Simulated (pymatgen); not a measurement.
# Which substance is it?

The powder pattern below belongs to one of these crystals of the caesium chloride type: CsCl (a = 4.12 Å), CsBr (a = 4.30 Å) or CsI (a = 4.57 Å). It was simulated for Cu Kα₁ radiation (1.5406 Å). Which one?

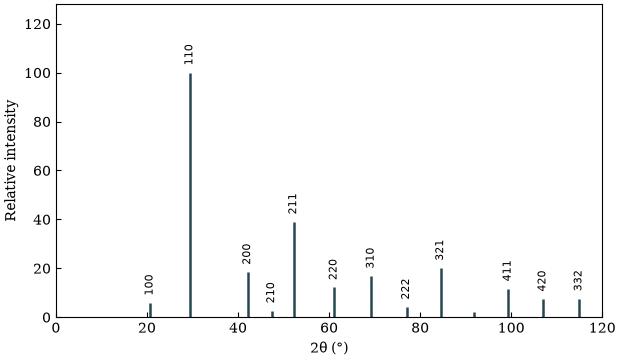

**Answer.** (211) stands at 2θ = 52.24°, so d = 1.5406 / (2 sin 26.120°) = 1.750 Å and a = d√6 = 4.29 Å. That is CsBr.

The run (pymatgen, X-ray powder pattern, CsBr) took 1.3 s on 1 thread of Arm Neoverse V2, shared host.
